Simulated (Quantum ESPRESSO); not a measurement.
# BeCo: the choice of functional

Aim: see how far moments and order energies of BeCo move with the functional, and what each rung costs.

Main program and level: Quantum ESPRESSO 7.5; LDA; plane waves with GBRV 1.5 LDA potentials, no spin-orbit coupling (settings of the first rung).

### Step 1. Set-up

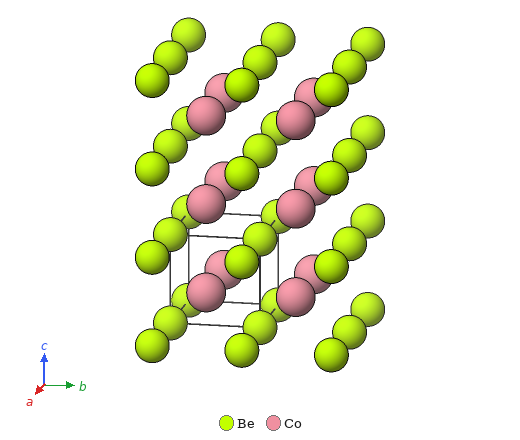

The cell as given, slightly off an axis (beryllium green, cobalt pink). 2×2×3 cells are drawn. Some periodic images of atoms are drawn too.

The cell comes from the Crystallography Open Database.

### Step 2. Rung 1, start ferro +

pw.in

```
&CONTROL
  calculation = 'scf'
  prefix = 'pwscf'
  outdir = './tmp'
  pseudo_dir = './pseudo'
  disk_io = 'nowf'
  tprnfor = .true.
  tstress = .true.
/
&SYSTEM
  ibrav = 0
  nat = 2
  ntyp = 2
  ecutwfc = 40
  ecutrho = 280
  nbnd = 18
  occupations = 'smearing'
  smearing = 'fd'
  degauss = 0.00999582
  nspin = 2
  starting_magnetization(1) = 0
  starting_magnetization(2) = 0.1176
/
&ELECTRONS
  conv_thr = 4d-09
  electron_maxstep = 150
  mixing_beta = 0.3
/
ATOMIC_SPECIES
Be      9.0122 be_lda_v1.4.uspp.F.UPF
Co     58.9332 co_lda_v1.2.uspp.F.UPF
CELL_PARAMETERS bohr
   4.9246262808    0.0000000000    0.0000000000
   0.0000000000    4.9246262808    0.0000000000
   0.0000000000    0.0000000000    4.9246262808
ATOMIC_POSITIONS crystal
Be      0.0000000000    0.0000000000    0.0000000000
Co      0.5000000000    0.5000000000    0.5000000000
K_POINTS automatic
10 10 10 0 0 0
```

Launch:

```bash
> OMP_NUM_THREADS=1 mpirun -n 2 pw.x -nk 2 -in pw.in > pw.out
```

What it wrote:

```text
Program PWSCF v.7.5 starts

     Message from routine setup:
     using ibrav=0 with symmetry is DISCOURAGED, use correct ibrav instead

     K-points division:     npool     =       2
     Subspace diagonalization in iterative solution of the eigenvalue problem:

     bravais-lattice index     =            0
     lattice parameter (alat)  =       4.9246  a.u.
     unit-cell volume          =     119.4318 (a.u.)^3
     number of atoms/cell      =            2
     number of atomic types    =            2
     number of electrons       =        21.00
     number of Kohn-Sham states=           18
     kinetic-energy cutoff     =      40.0000  Ry
     charge density cutoff     =     280.0000  Ry
     scf convergence threshold =      4.0E-09
     mixing beta               =       0.3000
     number of iterations used =            8  plain     mixing
     Exchange-correlation= SLA  PZ   NOGX NOGC
                           (   1   1   0   0   0   0   0)

     celldm(1)=   4.924626  celldm(2)=   0.000000  celldm(3)=   0.000000
     celldm(4)=   0.000000  celldm(5)=   0.000000  celldm(6)=   0.000000

     crystal axes: (cart. coord. in units of alat)
               a(1) = (   1.000000   0.000000   0.000000 )
               a(2) = (   0.000000   1.000000   0.000000 )
               a(3) = (   0.000000   0.000000   1.000000 )

     reciprocal axes: (cart. coord. in units 2 pi/alat)
               b(1) = (  1.000000  0.000000  0.000000 )
               b(2) = (  0.000000  1.000000  0.000000 )
               b(3) = (  0.000000  0.000000  1.000000 )

     PseudoPot. # 1 for Be read from file:
     be_lda_v1.4.uspp.F.UPF
     Pseudo is Ultrasoft, Zval =  4.0

     PseudoPot. # 2 for Co read from file:
     co_lda_v1.2.uspp.F.UPF
     Pseudo is Ultrasoft + core correction, Zval = 17.0

     atomic species   valence    mass     pseudopotential
     Be                4.00     9.01220     Be( 1.00)
     Co               17.00    58.93320     Co( 1.00)

     Starting magnetic structure
     atomic species   magnetization
     Be              0.000
     Co              0.118

     48 Sym. Ops., with inversion, found

   Cartesian axes

     site n.     atom                  positions (alat units)
         1        Be     tau(   1) = (   0.0000000   0.0000000   0.0000000  )
         2        Co     tau(   2) = (   0.5000000   0.5000000   0.5000000  )

     number of k points=    56  Fermi-Dirac smearing, width (Ry)=  0.0100
                       cart. coord. in units 2pi/alat
        k(    1) = (   0.0000000   0.0000000   0.0000000), wk =   0.0010000
        k(    2) = (   0.0000000   0.0000000   0.1000000), wk =   0.0060000
        k(    3) = (   0.0000000   0.0000000   0.2000000), wk =   0.0060000
        k(    4) = (   0.0000000   0.0000000   0.3000000), wk =   0.0060000
        k(    5) = (   0.0000000   0.0000000   0.4000000), wk =   0.0060000
        [... 51 further k-points ...]

     Dense  grid:     9459 G-vectors     FFT dimensions: (  27,  27,  27)

     Smooth grid:     4067 G-vectors     FFT dimensions: (  20,  20,  20)

     Check: negative core charge=   -0.000041
     Generating pointlists ...
     new r_m :   0.3572 (alat units)  1.7593 (a.u.) for type    1
     new r_m :   0.3572 (alat units)  1.7593 (a.u.) for type    2

     Initial potential from superposition of free atoms

     starting charge      19.9998, renormalised to      21.0000
     Starting wfcs are   18 randomized atomic wfcs

     Self-consistent Calculation

     iteration #  1     ecut=    40.00 Ry     beta= 0.30
     Davidson diagonalization with overlap
     ethr =  1.00E-02,  avg # of iterations =  4.0

     total energy              =    -322.34938398 Ry
     estimated scf accuracy    <      12.77714357 Ry

     total magnetization       =     0.62 Bohr mag/cell
     absolute magnetization    =     0.81 Bohr mag/cell

     iteration #  2     ecut=    40.00 Ry     beta= 0.30
     Davidson diagonalization with overlap
     ethr =  1.00E-02,  avg # of iterations =  2.6

     total energy              =    -325.52282242 Ry
     estimated scf accuracy    <       8.57566131 Ry

     total magnetization       =     0.06 Bohr mag/cell
     absolute magnetization    =     0.17 Bohr mag/cell

     [... further iterations left out ...]

     iteration # 19     ecut=    40.00 Ry     beta= 0.30
     Davidson diagonalization with overlap
     ethr =  1.73E-10,  avg # of iterations =  2.9

     total energy              =    -326.38645280 Ry
     estimated scf accuracy    <          5.2E-09 Ry

     total magnetization       =     0.20 Bohr mag/cell
     absolute magnetization    =     0.23 Bohr mag/cell

     iteration # 20     ecut=    40.00 Ry     beta= 0.30
     Davidson diagonalization with overlap
     ethr =  2.45E-11,  avg # of iterations =  3.0

     Magnetic moment per site  (integrated on atomic sphere of radius R)
     atom   1 (R=0.357)  charge=  3.1765  magn= -0.0083
     atom   2 (R=0.357)  charge= 15.1571  magn=  0.2050

     End of self-consistent calculation

     Number of k-points >= 100: set verbosity='high' to print the bands.

     the Fermi energy is    14.2243 ev

!    total energy              =    -326.38645312 Ry
     estimated scf accuracy    <          1.2E-09 Ry
     smearing contrib. (-TS)   =      -0.00896319 Ry
     internal energy E=F+TS    =    -326.37748993 Ry

     The total energy is F=E-TS. E is the sum of the following terms:
     one-electron contribution =    -195.85738284 Ry
     hartree contribution      =     104.46933868 Ry
     xc contribution           =     -37.11879171 Ry
     ewald contribution        =    -197.87065406 Ry

     total magnetization       =     0.20 Bohr mag/cell
     absolute magnetization    =     0.22 Bohr mag/cell

     convergence has been achieved in  20 iterations

     Forces acting on atoms (cartesian axes, Ry/au):

     atom    1 type  1   force =     0.00000000    0.00000000    0.00000000
     atom    2 type  2   force =     0.00000000    0.00000000    0.00000000

     Total force =     0.000000     Total SCF correction =     0.000000

     Computing stress (Cartesian axis) and pressure

          total   stress  (Ry/bohr**3)                   (kbar)     P=     -155.98
  -0.00106032   0.00000000   0.00000000         -155.98        0.00        0.00
   0.00000000  -0.00106032   0.00000000            0.00     -155.98        0.00
   0.00000000   0.00000000  -0.00106032            0.00        0.00     -155.98

=------------------------------------------------------------------------------=
   JOB DONE.
=------------------------------------------------------------------------------=
```

Elapsed: 10 s, on 2 MPI ranks of Intel Xeon Platinum 8488C (Sapphire Rapids), shared host; peak memory 0.17 GiB.

Spin moment in the atom's sphere by atom:

| atom | spin moment in the atom's sphere (μB) |
| --- | --- |
| Be1 | -0.008 |
| Co2 | 0.205 |

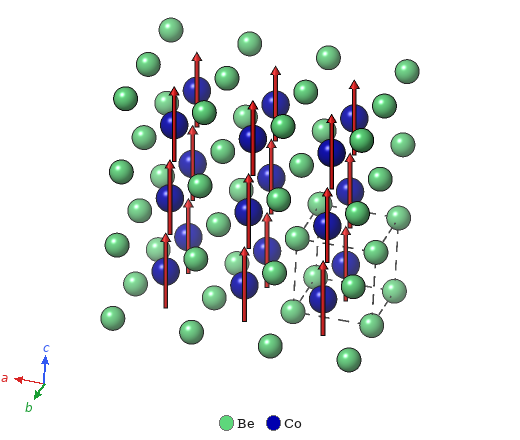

Spin moment in the atom's sphere as arrows, the longest 0.205 μB. Up and down stand for the sign. Arrows give size and sign along the axis of quantisation, drawn up and down the page. 3×2×3 cells are drawn. Some periodic images of atoms are drawn too.

This step gave:

* magnetization: 0.195 μB
* final state: ferromagnetic

### Step 3. Rung 1, start antiferro q=(1/2,1/2,1/2) +-

The wavevector q is in fractions of the reciprocal vectors of the crystal's primitive cell, as the cells of these inputs are built from it; moments change sign between cells as cos(2π q·R).

pw.in

```
&CONTROL
  calculation = 'scf'
  prefix = 'pwscf'
  outdir = './tmp'
  pseudo_dir = './pseudo'
  disk_io = 'nowf'
  tprnfor = .true.
  tstress = .true.
/
&SYSTEM
  ibrav = 0
  nat = 4
  ntyp = 3
  ecutwfc = 40
  ecutrho = 280
  nbnd = 30
  occupations = 'smearing'
  smearing = 'fd'
  degauss = 0.00999582
  nspin = 2
  starting_magnetization(1) = 0
  starting_magnetization(2) = 0.1176
  starting_magnetization(3) = -0.1176
/
&ELECTRONS
  conv_thr = 8d-09
  electron_maxstep = 150
  mixing_beta = 0.3
/
ATOMIC_SPECIES
Be      9.0122 be_lda_v1.4.uspp.F.UPF
Co1    58.9332 co_lda_v1.2.uspp.F.UPF
Co2    58.9332 co_lda_v1.2.uspp.F.UPF
CELL_PARAMETERS bohr
   9.8492525615    0.0000000000    0.0000000000
   4.9246262808    4.9246262808    0.0000000000
   4.9246262808    0.0000000000    4.9246262808
ATOMIC_POSITIONS crystal
Be      0.0000000000    0.0000000000    0.0000000000
Be      0.5000000000    0.0000000000    0.0000000000
Co1     0.7500000000    0.5000000000    0.5000000000
Co2     0.2500000000    0.5000000000    0.5000000000
K_POINTS automatic
5 10 10 0 0 0
```

What it wrote:

```text
     [... lines left out ...]
Program PWSCF v.7.5 starts
     [... lines left out ...]
     number of atoms/cell      =            4
     [... lines left out ...]
     number of electrons       =        42.00
     number of Kohn-Sham states=           30
     kinetic-energy cutoff     =      40.0000  Ry
     charge density cutoff     =     280.0000  Ry
     scf convergence threshold =      8.0E-09
     [... lines left out ...]
     48 Sym. Ops., with inversion, found (24 have fractional translation)
     [... lines left out ...]
     number of k points=    28  Fermi-Dirac smearing, width (Ry)=  0.0100
     [... lines left out ...]
     iteration # 18     ecut=    40.00 Ry     beta= 0.30
     [... lines left out ...]
     Magnetic moment per site  (integrated on atomic sphere of radius R)
     atom   1 (R=0.179)  charge=  3.1770  magn= -0.0000
     atom   2 (R=0.179)  charge=  3.1770  magn= -0.0000
     atom   3 (R=0.179)  charge= 15.1578  magn=  0.0002
     atom   4 (R=0.179)  charge= 15.1578  magn=  0.0001
     [... lines left out ...]
     the Fermi energy is    14.2152 ev
!    total energy              =    -652.77289291 Ry
     estimated scf accuracy    <          2.1E-09 Ry
     smearing contrib. (-TS)   =      -0.01827603 Ry
     [... lines left out ...]
     total magnetization       =     0.00 Bohr mag/cell
     absolute magnetization    =     0.00 Bohr mag/cell
     convergence has been achieved in  18 iterations
     [... lines left out ...]
     Total force =     0.000000     Total SCF correction =     0.000000
     [... lines left out ...]
          total   stress  (Ry/bohr**3)                   (kbar)     P=     -155.90
     [... lines left out ...]
```

Run time: 30 s. Hardware: 2 MPI ranks; peak memory 0.23 GiB.

Spin moment in the atom's sphere by atom:

| atom | spin moment in the atom's sphere (μB) |
| --- | --- |
| Be1 | 0.0000 |
| Be2 | 0.0000 |
| Co3 | 0.0002 |
| Co4 | 0.0001 |

This step gave:

```
magnetization : 0 μB
final state   : non-magnetic
```

### Step 4. Rung 2, start ferro +

pw.in

```
&CONTROL
  calculation = 'scf'
  prefix = 'pwscf'
  outdir = './tmp'
  pseudo_dir = './pseudo'
  disk_io = 'nowf'
  tprnfor = .true.
  tstress = .true.
/
&SYSTEM
  ibrav = 0
  nat = 2
  ntyp = 2
  ecutwfc = 40
  ecutrho = 280
  nbnd = 18
  occupations = 'smearing'
  smearing = 'fd'
  degauss = 0.00999582
  nspin = 2
  starting_magnetization(1) = 0
  starting_magnetization(2) = 0.1176
/
&ELECTRONS
  conv_thr = 4d-09
  electron_maxstep = 150
  mixing_beta = 0.3
/
ATOMIC_SPECIES
Be      9.0122 be_pbesol_v1.4.uspp.F.UPF
Co     58.9332 co_pbesol_v1.2.uspp.F.UPF
CELL_PARAMETERS bohr
   4.9246262808    0.0000000000    0.0000000000
   0.0000000000    4.9246262808    0.0000000000
   0.0000000000    0.0000000000    4.9246262808
ATOMIC_POSITIONS crystal
Be      0.0000000000    0.0000000000    0.0000000000
Co      0.5000000000    0.5000000000    0.5000000000
K_POINTS automatic
10 10 10 0 0 0
```

What it wrote:

```text
     [... lines left out ...]
Program PWSCF v.7.5 starts
     [... lines left out ...]
     number of atoms/cell      =            2
     [... lines left out ...]
     number of electrons       =        21.00
     number of Kohn-Sham states=           18
     kinetic-energy cutoff     =      40.0000  Ry
     charge density cutoff     =     280.0000  Ry
     scf convergence threshold =      4.0E-09
     [... lines left out ...]
     48 Sym. Ops., with inversion, found
     [... lines left out ...]
     number of k points=    56  Fermi-Dirac smearing, width (Ry)=  0.0100
     [... lines left out ...]
     iteration # 16     ecut=    40.00 Ry     beta= 0.30
     [... lines left out ...]
     Magnetic moment per site  (integrated on atomic sphere of radius R)
     atom   1 (R=0.357)  charge=  3.1757  magn= -0.0175
     atom   2 (R=0.357)  charge= 15.1416  magn=  0.3771
     [... lines left out ...]
     the Fermi energy is    14.4638 ev
!    total energy              =    -326.41870143 Ry
     estimated scf accuracy    <          1.0E-10 Ry
     smearing contrib. (-TS)   =      -0.00860172 Ry
     [... lines left out ...]
     total magnetization       =     0.35 Bohr mag/cell
     absolute magnetization    =     0.41 Bohr mag/cell
     convergence has been achieved in  16 iterations
     [... lines left out ...]
     Total force =     0.000000     Total SCF correction =     0.000000
     [... lines left out ...]
          total   stress  (Ry/bohr**3)                   (kbar)     P=      -87.05
     [... lines left out ...]
```

It took 8.3 s on 2 MPI ranks; peak memory 0.17 GiB; 16 s of CPU time.

Read from the output:

```
magnetization  : 0.354 μB
final state    : ferromagnetic
largest moment : 0.3771 μB
```

### Step 5. Rung 2, start antiferro q=(1/2,1/2,1/2) +-

pw.in

```
&CONTROL
  calculation = 'scf'
  prefix = 'pwscf'
  outdir = './tmp'
  pseudo_dir = './pseudo'
  disk_io = 'nowf'
  tprnfor = .true.
  tstress = .true.
/
&SYSTEM
  ibrav = 0
  nat = 4
  ntyp = 3
  ecutwfc = 40
  ecutrho = 280
  nbnd = 30
  occupations = 'smearing'
  smearing = 'fd'
  degauss = 0.00999582
  nspin = 2
  starting_magnetization(1) = 0
  starting_magnetization(2) = 0.1176
  starting_magnetization(3) = -0.1176
/
&ELECTRONS
  conv_thr = 8d-09
  electron_maxstep = 150
  mixing_beta = 0.3
/
ATOMIC_SPECIES
Be      9.0122 be_pbesol_v1.4.uspp.F.UPF
Co1    58.9332 co_pbesol_v1.2.uspp.F.UPF
Co2    58.9332 co_pbesol_v1.2.uspp.F.UPF
CELL_PARAMETERS bohr
   9.8492525615    0.0000000000    0.0000000000
   4.9246262808    4.9246262808    0.0000000000
   4.9246262808    0.0000000000    4.9246262808
ATOMIC_POSITIONS crystal
Be      0.0000000000    0.0000000000    0.0000000000
Be      0.5000000000    0.0000000000    0.0000000000
Co1     0.7500000000    0.5000000000    0.5000000000
Co2     0.2500000000    0.5000000000    0.5000000000
K_POINTS automatic
5 10 10 0 0 0
```

What it wrote:

```text
     [... lines left out ...]
Program PWSCF v.7.5 starts
     [... lines left out ...]
     number of atoms/cell      =            4
     [... lines left out ...]
     number of electrons       =        42.00
     number of Kohn-Sham states=           30
     kinetic-energy cutoff     =      40.0000  Ry
     charge density cutoff     =     280.0000  Ry
     scf convergence threshold =      8.0E-09
     [... lines left out ...]
     48 Sym. Ops., with inversion, found (24 have fractional translation)
     [... lines left out ...]
     number of k points=    28  Fermi-Dirac smearing, width (Ry)=  0.0100
     [... lines left out ...]
     iteration # 26     ecut=    40.00 Ry     beta= 0.30
     [... lines left out ...]
     Magnetic moment per site  (integrated on atomic sphere of radius R)
     atom   1 (R=0.179)  charge=  3.1757  magn= -0.0001
     atom   2 (R=0.179)  charge=  3.1757  magn= -0.0001
     atom   3 (R=0.179)  charge= 15.1434  magn=  0.0019
     atom   4 (R=0.179)  charge= 15.1434  magn=  0.0021
     [... lines left out ...]
     the Fermi energy is    14.4291 ev
!    total energy              =    -652.83715417 Ry
     estimated scf accuracy    <          5.8E-09 Ry
     smearing contrib. (-TS)   =      -0.01828959 Ry
     [... lines left out ...]
     total magnetization       =     0.00 Bohr mag/cell
     absolute magnetization    =     0.00 Bohr mag/cell
     convergence has been achieved in  26 iterations
     [... lines left out ...]
     Total force =     0.000000     Total SCF correction =     0.000000
     [... lines left out ...]
          total   stress  (Ry/bohr**3)                   (kbar)     P=      -90.50
     [... lines left out ...]
```

The job ended after 43 s (2 MPI ranks; peak memory 0.23 GiB; 85 s of CPU time).

This step gave:

```yaml
magnetization: 0 μB
final_state: non-magnetic
largest_moment: 0 μB
```

### Step 6. Rung 3, start ferro +

pw.in

```
&CONTROL
  calculation = 'scf'
  prefix = 'pwscf'
  outdir = './tmp'
  pseudo_dir = './pseudo'
  disk_io = 'nowf'
  tprnfor = .true.
  tstress = .true.
/
&SYSTEM
  ibrav = 0
  nat = 2
  ntyp = 2
  ecutwfc = 40
  ecutrho = 280
  nbnd = 18
  occupations = 'smearing'
  smearing = 'fd'
  degauss = 0.00999582
  nspin = 2
  starting_magnetization(1) = 0
  starting_magnetization(2) = 0.1176
/
&ELECTRONS
  conv_thr = 4d-09
  electron_maxstep = 150
  mixing_beta = 0.3
/
ATOMIC_SPECIES
Be      9.0122 be_pbe_v1.4.uspp.F.UPF
Co     58.9332 co_pbe_v1.2.uspp.F.UPF
CELL_PARAMETERS bohr
   4.9246262808    0.0000000000    0.0000000000
   0.0000000000    4.9246262808    0.0000000000
   0.0000000000    0.0000000000    4.9246262808
ATOMIC_POSITIONS crystal
Be      0.0000000000    0.0000000000    0.0000000000
Co      0.5000000000    0.5000000000    0.5000000000
K_POINTS automatic
10 10 10 0 0 0
```

What it wrote:

```text
     [... lines left out ...]
Program PWSCF v.7.5 starts
     [... lines left out ...]
     number of atoms/cell      =            2
     [... lines left out ...]
     number of electrons       =        21.00
     number of Kohn-Sham states=           18
     kinetic-energy cutoff     =      40.0000  Ry
     charge density cutoff     =     280.0000  Ry
     scf convergence threshold =      4.0E-09
     [... lines left out ...]
     48 Sym. Ops., with inversion, found
     [... lines left out ...]
     number of k points=    56  Fermi-Dirac smearing, width (Ry)=  0.0100
     [... lines left out ...]
     iteration # 16     ecut=    40.00 Ry     beta= 0.30
     [... lines left out ...]
     Magnetic moment per site  (integrated on atomic sphere of radius R)
     atom   1 (R=0.357)  charge=  3.1814  magn= -0.0176
     atom   2 (R=0.357)  charge= 15.1412  magn=  0.3633
     [... lines left out ...]
     the Fermi energy is    14.5838 ev
!    total energy              =    -326.77989940 Ry
     estimated scf accuracy    <          1.5E-10 Ry
     smearing contrib. (-TS)   =      -0.00859219 Ry
     [... lines left out ...]
     total magnetization       =     0.34 Bohr mag/cell
     absolute magnetization    =     0.40 Bohr mag/cell
     convergence has been achieved in  16 iterations
     [... lines left out ...]
     Total force =     0.000000     Total SCF correction =     0.000000
     [... lines left out ...]
          total   stress  (Ry/bohr**3)                   (kbar)     P=      -25.64
     [... lines left out ...]
```

Elapsed: 7.8 s, on 2 MPI ranks; peak memory 0.16 GiB; 15 s of CPU time.

Numbers from this step:

| Item | Value |
| --- | --- |
| magnetization | 0.34 μB |
| final state | ferromagnetic |
| largest moment | 0.3633 μB |

[end of part 1 of 3]

[Logs and program files are shortened in this print: banners, set-up blocks, solver, clock and traceback lines can be left out without a mark of their own.]

[Logs are printed without paths, hosts, clocks, repeated set-up lines and the standing remarks that a program may print on its own settings, such as how far it seeks lower states.]

[Hosts, paths, dates, database ids (printed as entryN), source tags and the programs' standing remarks are cut or masked in the printed files.]

[Where a cell is said to come from a database of computed structures, the database is the Materials Project.]
